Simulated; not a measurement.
# CdS: phonon dispersion

Greenockite (CdS), hexagonal, space group P6₃mc (No. 186), with a = 4.165 Å and c = 6.768 Å. The phonons were computed with r²SCAN from the forces in 3 × 3 × 2 supercells with displaced atoms, at the computed lattice constants. The density of states beside it is slightly smoothed.

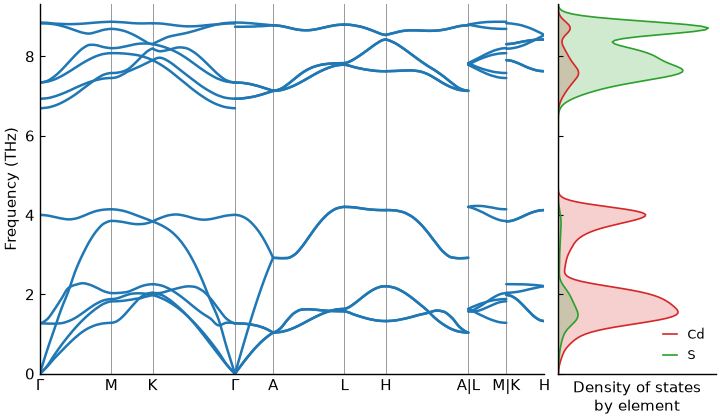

**Which of the acoustic branches coincide along a line from Γ?** Along Γ–A, for example, the two lowest branches coincide: they are the transverse acoustic pair, which reaches 1.03 THz at A.

**What is the widest gap in the spectrum on these lines?** It runs from 4.23 to 6.69 THz, with six branches below it.

**How many atoms does the primitive cell hold, judging by the number of branches?** Four: there are 12 branches, three for each atom.

**What is the highest frequency on the path, in THz and in cm⁻¹?** 8.87 THz, which is 296 cm⁻¹.

Under the gap Cd carries about 90 % of the kinetic energy, over it S carries about 90 %.

Measured cost: 23 min on 1 × NVIDIA GB200 (shared by up to 2 runs) with 18 threads of Arm Neoverse V2, shared host (finite-displacement phonons and thermal conductivity, r2SCAN, CdS, 4 atoms in the unit cell, k-mesh 9×9×4, cutoff 500 eV, supercell 3×3×2, third-order supercell 3×3×2, dense mesh 13×13×7).
